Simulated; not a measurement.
# C2H8GaNSi: single points with varied inputs, part 2 of 2

Gaussian basis; the settings change from run to run. Earlier steps stand in the parts before.

### 8 BLYP/cc-pVTZ

Set apart from the defaults: unrestricted orbitals, D4 dispersion.

The input, in.yaml:

```yaml
crystal:
  periodic: [false, false, false]
  atoms:
    - {symbol: C, position_ang: [-0.335572, 1.519253, 1.767587]}
    - {symbol: N, position_ang: [-1.001636, 0.650298, 1.151303]}
    - {symbol: Si, position_ang: [-0.564198, -0.063892, -0.391612]}
    - {symbol: C, position_ang: [-0.591864, -1.922939, -0.165760]}
    - {symbol: Ga, position_ang: [1.533256, 0.691519, -1.361676]}
    - {symbol: H, position_ang: [0.614023, 1.947100, 1.406488]}
    - {symbol: H, position_ang: [-0.688289, 1.904624, 2.731994]}
    - {symbol: H, position_ang: [-1.662982, 0.319636, -1.328073]}
    - {symbol: H, position_ang: [-1.559270, -2.233279, 0.235867]}
    - {symbol: H, position_ang: [-0.432764, -2.429538, -1.120710]}
    - {symbol: H, position_ang: [0.185583, -2.249856, 0.528304]}
    - {symbol: H, position_ang: [2.043531, 0.059171, -2.714537]}
    - {symbol: H, position_ang: [2.460180, 1.807892, -0.739175]}
basis:
  gaussian: {orbitals: cc-pVTZ}
magnetization: {spin_polarized: true, initial_magnetization: 0}
hamiltonian: {xc: {name: BLYP}, dispersion: d4}
output: {forces: true}
```

Launch:

```bash
$ dft run in.yaml --threads 4 --pin off --events-out ev --progress --plain --max-ram 10444MiB
```

Log:

```text
Functional definition: BLYP
  name "BLYP"
  cite "Becke, Phys. Rev. A 38, 3098 (1988) doi:10.1103/PhysRevA.38.3098"
  cite "Lee, Yang & Parr, Phys. Rev. B 37, 785 (1988) doi:10.1103/PhysRevB.37.785"
  parameter beta = 0.0042
  parameter a = 0.04918
  parameter b = 0.132
  parameter c = 0.2533
  parameter d = 0.349
  exchange = b88_x(beta = beta)
  correlation = lyp_c(a = a, b = b, c = c, d = d)
1621 factors; their error is unknown
mean field evaluation 1: about -63934.7155 eV, gradient 6.5e1 eV
mean field evaluation 2: about -63839.7546 eV, gradient 1.3e2 eV
mean field evaluation 4: about -63949.5252 eV, gradient 2.3e1 eV
mean field evaluation 8: about -63952.2601 eV, gradient 6.9e-1 eV
mean field evaluation 16: about -63952.2201 eV, gradient 5.9e-4 eV
mean field -63952.22010828 eV, -2350.2007406074 hartree, gradient 5.0e-5 eV, S^2 0.000000; 0 other end points of the search recorded, 0 dependent functions left out
the calculation of the forces begins
reference -63952.22056374 eV, -2350.2007573452 hartree; 36, 36 occupied and 243, 243 virtual orbitals, 1621 factors
Total energy: -63952.89055417 eV, -2350.2253790396 hartree
Atom 0 at    -0.335572     1.519253     1.767587 Å, force     0.335019     0.502125     0.410923 eV/Å
Atom 1 at    -1.001636     0.650298     1.151303 Å, force    -0.563618    -0.401130    -0.032035 eV/Å
Atom 2 at    -0.564198    -0.063892    -0.391612 Å, force     0.033148     0.091332    -0.403145 eV/Å
Atom 3 at    -0.591864    -1.922939    -0.165760 Å, force    -0.012033    -0.241430     0.018418 eV/Å
Atom 4 at     1.533256     0.691519    -1.361676 Å, force     0.041166     0.018679    -0.016254 eV/Å
Atom 5 at     0.614023     1.947100     1.406488 Å, force     0.141275     0.092696    -0.014282 eV/Å
Atom 6 at    -0.688289     1.904624     2.731994 Å, force    -0.025121     0.080786     0.157651 eV/Å
Atom 7 at    -1.662982     0.319636    -1.328073 Å, force    -0.087052     0.027201    -0.072054 eV/Å
Atom 8 at    -1.559270    -2.233279     0.235867 Å, force    -0.121071    -0.063907     0.056783 eV/Å
Atom 9 at    -0.432764    -2.429538    -1.120710 Å, force     0.020801    -0.083637    -0.108521 eV/Å
Atom 10 at     0.185583    -2.249856     0.528304 Å, force     0.097935    -0.059542     0.085901 eV/Å
Atom 11 at     2.043531     0.059171    -2.714537 Å, force     0.057492    -0.042839    -0.113963 eV/Å
Atom 12 at     2.460180     1.807892    -0.739175 Å, force     0.082059     0.079667     0.030576 eV/Å
Dipole moment:     0.094975    -0.020584     0.118697 e Å
```

It took 3.9 s on 4 threads of Intel Xeon Platinum 8488C, shared host; peak memory 0.51 GiB.

Largest force 0.730 eV/Å, dipole 0.74 D, ⟨S²⟩ 0.000.

### 9 CAM-B3LYP/def2-SVP

Set apart from the defaults: atoms shaken by 0.15 Å.

The input, in.yaml:

```yaml
crystal:
  periodic: [false, false, false]
  atoms:
    - {symbol: C, position_ang: [-0.248213, 1.603877, 1.736172]}
    - {symbol: N, position_ang: [-1.206121, 0.244393, 1.129254]}
    - {symbol: Si, position_ang: [-0.468894, -0.102910, -0.723883]}
    - {symbol: C, position_ang: [-0.741068, -1.941990, -0.043482]}
    - {symbol: Ga, position_ang: [1.334750, 0.680671, -1.499500]}
    - {symbol: H, position_ang: [0.624586, 1.866504, 1.402824]}
    - {symbol: H, position_ang: [-0.487224, 1.931024, 2.634008]}
    - {symbol: H, position_ang: [-1.613690, 0.113699, -1.211687]}
    - {symbol: H, position_ang: [-1.470653, -2.366527, 0.198947]}
    - {symbol: H, position_ang: [-0.514070, -2.224722, -1.355451]}
    - {symbol: H, position_ang: [0.132663, -2.004060, 0.369037]}
    - {symbol: H, position_ang: [2.128626, 0.072767, -2.688147]}
    - {symbol: H, position_ang: [2.564330, 1.643842, -0.713973]}
basis:
  gaussian: {orbitals: def2-SVP}
hamiltonian: {xc: {name: CAM-B3LYP}}
```

Launched as before.

Log:

```text
Functional definition: CAM-B3LYP
  name "CAM-B3LYP"
  cite "Yanai, Tew & Handy, Chem. Phys. Lett. 393, 51 (2004) doi:10.1016/j.cplett.2004.06.011"
  cite "Iikura, Tsuneda, Yanai & Hirao, J. Chem. Phys. 115, 3540 (2001) doi:10.1063/1.1383587"
  cite "Becke, Phys. Rev. A 38, 3098 (1988) doi:10.1103/PhysRevA.38.3098"
  cite "Lee, Yang & Parr, Phys. Rev. B 37, 785 (1988) doi:10.1103/PhysRevB.37.785"
  cite "Vosko, Wilk & Nusair, Can. J. Phys. 58, 1200 (1980) doi:10.1139/p80-159"
  parameter alpha = 0.19
  parameter beta = 0.46
  parameter omega = 0.33/bohr
  parameter ac = 0.81
  # Exact exchange under (alpha + beta erf(omega r))/r, Becke's under what is left of 1/r.
  exchange = (1 - alpha - beta)*b88_x + beta*b88_x_sr(omega) + alpha*exact_x + beta*exact_x_lr(omega)
  correlation = (1 - ac)*vwn5_c + ac*lyp_c
1330 factors; integrals over basis functions are off by at most 1.3e-3 eV
420 factors; integrals over basis functions are off by at most 8.3e-6 eV
mean field evaluation 1: about -63920.7096 eV, gradient 5.4e1 eV
mean field evaluation 2: about -63908.9525 eV, gradient 8.5e1 eV
mean field evaluation 4: about -63927.7360 eV, gradient 7.7e0 eV
mean field evaluation 8: about -63927.9666 eV, gradient 1.7e-1 eV
mean field evaluation 16: about -63927.9669 eV, gradient 4.7e-4 eV
mean field -63927.96693303 eV, -2349.3094528566 hartree, gradient 5.4e-5 eV, S^2 0.000000; 0 other end points of the search recorded, 0 dependent functions left out
reference -63927.96707915 eV, -2349.3094582264 hartree; 36, 36 occupied and 96, 96 virtual orbitals, 1330 factors
Total energy: -63927.96707915 eV, -2349.3094582264 hartree
```

Run time: 1.8 s. Hardware: 4 threads of Intel Xeon Platinum 8488C, shared host; peak memory 0.4 GiB.

### 10 All runs side by side

| level | charge | multiplicity | geometry | functions | energy (eV) | time |
| --- | --- | --- | --- | --- | --- | --- |
| HF/aug-pcseg-2 | 0 | 3 | relaxed | 431 | -63864.176 | 4.8 min |
| PBE/aug-cc-pVTZ | 0 | 1 | shaken | 431 | -63934.643 | 8.5 s |
| wB97X/def2-TZVPP | 0 | 1 | relaxed | 295 | -63951.527 | 10 s |
| B2PLYP/ANO-RCC-VTZP | 0 | 1 | relaxed | 279 | -64472.686 | 17 s |
| HF/cc-pVDZ | 0 | 1 | relaxed | 127 | -63864.515 | 0.9 s |
| r2SCAN50/aug-cc-pVDZ | -1 | 2 | shaken | 204 | -63938.577 | 15 s |
| BLYP/cc-pVTZ | 0 | 1 | relaxed | 279 | -63952.891 | 3.9 s |
| CAM-B3LYP/def2-SVP | 0 | 1 | shaken | 132 | -63927.967 | 1.8 s |

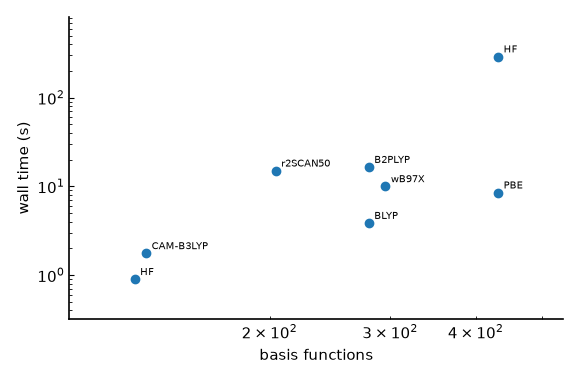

Wall time against the number of basis functions (shared host).

### 11 Summary of results

The summary covers parts 1 to 2.

| quantity | value |
| --- | --- |
| runs | 8 |
| quickest | HF/cc-pVDZ, 0.9 s |
| slowest | HF/aug-pcseg-2, 4.8 min |
| spread of total energies, same state and geometry | 608.2 eV |
| dipole, same state and geometry | 0.74 to 0.88 D |

What this shows: HF/aug-pcseg-2 took 323 times as long as HF/cc-pVDZ. The jobs differ in tasks and options as well as level. The totals spread over 608 eV; they can't be compared across methods or bases. Some of these runs are scalar-relativistic and others not, which shifts the totals of all-electron atoms past neon by several eV an atom and more; core potentials, where a basis has them, take the core out of the total altogether. At the PBE0-D4/def2-TZVP geometry and in the same state, the sound runs without point charges leave forces up to 0.73 eV/Å (BLYP/cc-pVTZ). At that geometry and state the dipole changes by 20 % between the lowest and highest value.
